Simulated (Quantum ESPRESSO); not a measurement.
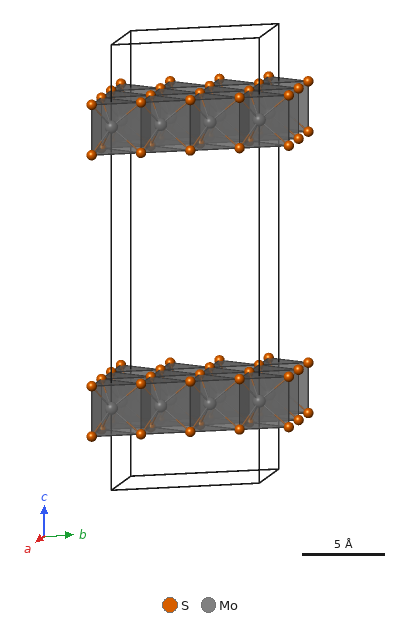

The structure (polyhedral view of the 2 × 3 repeat of the cell, with the vacuum cut short, seen slightly off an axis; polyhedra are completed across the faces of the cell). An atom can appear more than once, as a periodic image.

Run report: MoS2, workfunction calculation (part 1 of 2)

System: MoS2 (slab, 6 atoms in the cell).
Method: Kohn-Sham DFT of a periodic cell, PBE, PseudoDojo 0.4.1 SR PBE standard, no spin polarisation (Quantum ESPRESSO 7.5).

The structure derives from a Materials Project entry.

The program's output:
```
This program is part of the open-source Quantum ESPRESSO suite
     for quantum simulation of materials; please cite
         "P. Giannozzi et al., J. Phys.:Condens. Matter 21 395502 (2009);
         "P. Giannozzi et al., J. Phys.:Condens. Matter 29 465901 (2017);
         "P. Giannozzi et al., J. Chem. Phys. 152 154105 (2020);
          URL
     in publications or presentations arising from this work. More details at

     Message from routine setup:
     using ibrav=0 with symmetry is DISCOURAGED, use correct ibrav instead

     K-points division:     npool     =       2
     Subspace diagonalization in iterative solution of the eigenvalue problem:
     a serial algorithm will be used

     G-vector sticks info
     --------------------
     sticks:   dense  smooth     PW     G-vecs:    dense   smooth      PW
     Sum         805     805    235               203013   203013   31099

     Using Slab Decomposition

     bravais-lattice index     =            0
     lattice parameter (alat)  =       8.0000  a.u.
     unit-cell volume          =    2099.7508 (a.u.)^3
     number of atoms/cell      =            6
     number of atomic types    =            2
     number of electrons       =        52.00
     number of Kohn-Sham states=           36
     kinetic-energy cutoff     =      80.0000  Ry
     charge density cutoff     =     320.0000  Ry
     scf convergence threshold =      6.0E-09
     mixing beta               =       0.3000
     number of iterations used =            8  local-TF  mixing
     Exchange-correlation= PBE
                           (   1   4   3   4   0   0   0)

     celldm(1)=   8.000000  celldm(2)=   0.000000  celldm(3)=   0.000000
     celldm(4)=   0.000000  celldm(5)=   0.000000  celldm(6)=   0.000000

     crystal axes: (cart. coord. in units of alat)
               a(1) = (   0.752141   0.000000   0.000000 )
               a(2) = (  -0.376070   0.651373   0.000000 )
               a(3) = (   0.000000   0.000000   8.370837 )

     reciprocal axes: (cart. coord. in units 2 pi/alat)
               b(1) = (  1.329538  0.767609 -0.000000 )
               b(2) = (  0.000000  1.535219  0.000000 )
               b(3) = (  0.000000 -0.000000  0.119462 )

     PseudoPot. # 1 for S  read from file:
     S.upf
     Pseudo is Norm-conserving + core correction, Zval =  6.0
     Generated using ONCVPSP code by D. R. Hamann
     Using radial grid of 1146 points,  6 beta functions with:
                l(1) =   0
                l(2) =   0
                l(3) =   1
                l(4) =   1
                l(5) =   2
                l(6) =   2

     PseudoPot. # 2 for Mo read from file:
     Mo.upf
     Pseudo is Norm-conserving + core correction, Zval = 14.0
     Generated using ONCVPSP code by D. R. Hamann
     Using radial grid of 1640 points,  6 beta functions with:
                l(1) =   0
                l(2) =   0
                l(3) =   1
                l(4) =   1
                l(5) =   2
                l(6) =   2

     atomic species   valence    mass     pseudopotential
     S                 6.00    32.06000     S ( 1.00)
     Mo               14.00    95.95000     Mo( 1.00)

     12 Sym. Ops. (no inversion) found

   Cartesian axes

     site n.     atom                  positions (alat units)
         1        S      tau(   1) = (  -0.0000000   0.4342487   1.7716182  )
         2        Mo     tau(   2) = (   0.0000000   0.0000000   2.1380657  )
         3        S      tau(   3) = (  -0.0000000   0.4342487   2.5045131  )
         4        S      tau(   4) = (  -0.0000000   0.4342487   5.8663240  )
         5        Mo     tau(   5) = (   0.0000000   0.0000000   6.2327715  )
         6        S      tau(   6) = (  -0.0000000   0.4342487   6.5992189  )

     number of k points=    14  Fermi-Dirac smearing, width (Ry)=  0.0037
                       cart. coord. in units 2pi/alat
        k(    1) = (   0.0000000   0.0000000   0.0000000), wk =   0.0200000
        k(    2) = (   0.0000000   0.1535219   0.0000000), wk =   0.1200000
        k(    3) = (   0.0000000   0.3070437   0.0000000), wk =   0.1200000
        k(    4) = (   0.0000000   0.4605656   0.0000000), wk =   0.1200000
        k(    5) = (   0.0000000   0.6140875   0.0000000), wk =   0.1200000
        k(    6) = (   0.0000000  -0.7676093   0.0000000), wk =   0.0600000
        k(    7) = (   0.1329538   0.2302828   0.0000000), wk =   0.1200000
        k(    8) = (   0.1329538   0.3838047   0.0000000), wk =   0.2400000
        k(    9) = (   0.1329538   0.5373265   0.0000000), wk =   0.2400000
        k(   10) = (   0.1329538   0.6908484   0.0000000), wk =   0.2400000
        k(   11) = (   0.2659077   0.4605656   0.0000000), wk =   0.1200000
        k(   12) = (   0.2659077   0.6140875   0.0000000), wk =   0.2400000
        k(   13) = (   0.2659077   0.7676093   0.0000000), wk =   0.1200000
        k(   14) = (   0.3988615   0.6908484   0.0000000), wk =   0.1200000

     Dense  grid:   203013 G-vectors     FFT dimensions: (  36,  36, 384)

     Initial potential from superposition of free atoms

     starting charge      51.9970, renormalised to      52.0000

     negative rho (up, down):  4.467E-05 0.000E+00
     Starting wfcs are   36 randomized atomic wfcs

     Self-consistent Calculation

     iteration #  1     ecut=    80.00 Ry     beta= 0.30
     Davidson diagonalization with overlap
     ethr =  1.00E-02,  avg # of iterations =  5.3

     negative rho (up, down):  1.152E-07 0.000E+00

     total energy              =    -369.83545461 Ry
     estimated scf accuracy    <       0.89850391 Ry

     iteration #  2     ecut=    80.00 Ry     beta= 0.30
     Davidson diagonalization with overlap
     ethr =  1.73E-03,  avg # of iterations =  1.1

     total energy              =    -369.74848514 Ry
     estimated scf accuracy    <       0.35631135 Ry

     iteration #  3     ecut=    80.00 Ry     beta= 0.30
     Davidson diagonalization with overlap
     ethr =  6.85E-04,  avg # of iterations =  2.0

     total energy              =    -369.80037697 Ry
     estimated scf accuracy    <       0.04203784 Ry

     iteration #  4     ecut=    80.00 Ry     beta= 0.30
     Davidson diagonalization with overlap
     ethr =  8.08E-05,  avg # of iterations =  6.6

     total energy              =    -369.79666375 Ry
     estimated scf accuracy    <       0.02826515 Ry

     iteration #  5     ecut=    80.00 Ry     beta= 0.30
     Davidson diagonalization with overlap
     ethr =  5.44E-05,  avg # of iterations =  2.3

     total energy              =    -369.79924147 Ry
     estimated scf accuracy    <       0.00286954 Ry

     iteration #  6     ecut=    80.00 Ry     beta= 0.30
     Davidson diagonalization with overlap
     ethr =  5.52E-06,  avg # of iterations =  5.5

     total energy              =    -369.79883849 Ry
     estimated scf accuracy    <       0.00386880 Ry

     iteration #  7     ecut=    80.00 Ry     beta= 0.30
     Davidson diagonalization with overlap
     ethr =  5.52E-06,  avg # of iterations =  6.8

     total energy              =    -369.79945703 Ry
     estimated scf accuracy    <       0.00061386 Ry

     iteration #  8     ecut=    80.00 Ry     beta= 0.30
     Davidson diagonalization with overlap
     ethr =  1.18E-06,  avg # of iterations =  1.5

     negative rho (up, down):  6.277E-05 0.000E+00

     total energy              =    -369.79929817 Ry
     estimated scf accuracy    <       0.00047641 Ry

     iteration #  9     ecut=    80.00 Ry     beta= 0.30
     Davidson diagonalization with overlap
     ethr =  9.16E-07,  avg # of iterations =  7.7

     negative rho (up, down):  5.688E-05 0.000E+00

     total energy              =    -369.79940769 Ry
     estimated scf accuracy    <       0.00012839 Ry

     iteration # 10     ecut=    80.00 Ry     beta= 0.30
     Davidson diagonalization with overlap
     ethr =  2.47E-07,  avg # of iterations =  4.1

     negative rho (up, down):  5.990E-04 0.000E+00

     total energy              =    -369.79949049 Ry
     estimated scf accuracy    <       0.00003372 Ry

     iteration # 11     ecut=    80.00 Ry     beta= 0.30
     Davidson diagonalization with overlap
     ethr =  6.48E-08,  avg # of iterations =  5.4

     negative rho (up, down):  2.891E-05 0.000E+00

     total energy              =    -369.79948353 Ry
     estimated scf accuracy    <       0.00000931 Ry

     iteration # 12     ecut=    80.00 Ry     beta= 0.30
     Davidson diagonalization with overlap
     ethr =  1.79E-08,  avg # of iterations =  4.0

     negative rho (up, down):  1.196E-04 0.000E+00

     total energy              =    -369.79949367 Ry
     estimated scf accuracy    <       0.00000387 Ry

     iteration # 13     ecut=    80.00 Ry     beta= 0.30
     Davidson diagonalization with overlap
     ethr =  7.43E-09,  avg # of iterations =  3.9

     negative rho (up, down):  5.286E-05 0.000E+00

     total energy              =    -369.79949420 Ry
     estimated scf accuracy    <       0.00000030 Ry

     iteration # 14     ecut=    80.00 Ry     beta= 0.30
     Davidson diagonalization with overlap
     ethr =  5.79E-10,  avg # of iterations =  2.0

     negative rho (up, down):  1.926E-05 0.000E+00

     total energy              =    -369.79949423 Ry
     estimated scf accuracy    <       0.00000018 Ry

     iteration # 15     ecut=    80.00 Ry     beta= 0.30
     Davidson diagonalization with overlap
     ethr =  3.42E-10,  avg # of iterations =  3.7

     negative rho (up, down):  4.143E-05 0.000E+00

     total energy              =    -369.79949425 Ry
     estimated scf accuracy    <       0.00000009 Ry

     iteration # 16     ecut=    80.00 Ry     beta= 0.30
     Davidson diagonalization with overlap
     ethr =  1.68E-10,  avg # of iterations =  2.4

     negative rho (up, down):  1.022E-05 0.000E+00

     total energy              =    -369.79949416 Ry
     estimated scf accuracy    <       0.00000004 Ry

     iteration # 17     ecut=    80.00 Ry     beta= 0.30
     Davidson diagonalization with overlap
     ethr =  7.04E-11,  avg # of iterations =  2.6

     End of self-consistent calculation

          k = 0.0000 0.0000 0.0000 ( 25505 PWs)   bands (ev):

   -61.2220 -61.2220 -35.3629 -35.3629 -35.1582 -35.1582 -35.1582 -35.1582
   -14.4562 -14.4562 -13.1142 -13.1142  -5.9687  -5.9687  -3.0141  -3.0141
    -3.0141  -3.0141  -2.0745  -2.0745  -1.8935  -1.8935  -1.8935  -1.8935
    -0.3000  -0.3000   2.4222   2.4222   2.4222   2.4222   2.6967   2.6967
     2.6967   2.6967   5.0448   5.1832

          k = 0.0000 0.1535 0.0000 ( 25453 PWs)   bands (ev):

   -61.2185 -61.2185 -35.3558 -35.3558 -35.1946 -35.1946 -35.1664 -35.1664
   -14.3097 -14.3097 -13.0558 -13.0558  -5.8047  -5.8047  -3.3289  -3.3289
    -2.8605  -2.8605  -2.7377  -2.7377  -2.1211  -2.1211  -1.4578  -1.4578
    -0.3855  -0.3855   2.2565   2.2566   2.3294   2.3294   2.5328   2.5328
     2.6759   2.6759   5.2921   5.3792

          k = 0.0000 0.3070 0.0000 ( 25447 PWs)   bands (ev):

   -61.2092 -61.2092 -35.3370 -35.3370 -35.2889 -35.2889 -35.1880 -35.1880
   -13.9040 -13.9040 -12.8945 -12.8945  -5.4461  -5.4461  -3.9600  -3.9600
    -3.5274  -3.5274  -2.6140  -2.6140  -2.4466  -2.4466  -1.4701  -1.4701
    -0.7691  -0.7691   1.9021   1.9021   2.1885   2.1885   2.3331   2.3331
     3.2042   3.2042   5.8588   5.9458

          k = 0.0000 0.4606 0.0000 ( 25379 PWs)   bands (ev):

   -61.1976 -61.1976 -35.4036 -35.4036 -35.3138 -35.3138 -35.2146 -35.2146
   -13.3442 -13.3442 -12.6750 -12.6750  -5.4671  -5.4671  -4.2921  -4.2921
    -4.2426  -4.2426  -3.1000  -3.1000  -1.9195  -1.9195  -1.8195  -1.8195
    -1.2530  -1.2530   1.9193   1.9193   1.9413   1.9413   2.8732   2.8732
     3.6665   3.6665   6.6284   6.6900

          k = 0.0000 0.6141 0.0000 ( 25357 PWs)   bands (ev):

   -61.1883 -61.1883 -35.4949 -35.4949 -35.2949 -35.2949 -35.2360 -35.2360
   -12.8211 -12.8211 -12.4767 -12.4767  -5.9065  -5.9065  -4.8873  -4.8873
    -4.3209  -4.3209  -3.4321  -3.4321  -2.0891  -2.0891  -1.5020  -1.5020
    -1.1890  -1.1890   1.8565   1.8565   2.2240   2.2240   3.3830   3.3830
     3.9276   3.9276   6.4990   6.4995

          k = 0.0000-0.7676 0.0000 ( 25354 PWs)   bands (ev):

   -61.1847 -61.1847 -35.5295 -35.5295 -35.2877 -35.2877 -35.2441 -35.2441
   -12.5970 -12.5970 -12.3948 -12.3948  -6.1208  -6.1208  -5.1164  -5.1164
    -4.4224  -4.4224  -3.5485  -3.5485  -2.1766  -2.1766  -1.3530  -1.3530
    -0.9681  -0.9681   1.8845   1.8845   2.4086   2.4086   3.5548   3.5548
     4.0059   4.0059   5.8128   5.8129

          k = 0.1330 0.2303 0.0000 ( 25485 PWs)   bands (ev):
```

The Quantum ESPRESSO run behind this took 3.1 min (wall time) on 2 MPI ranks of Arm Neoverse V2. The host was shared with other jobs, which can slow a run.
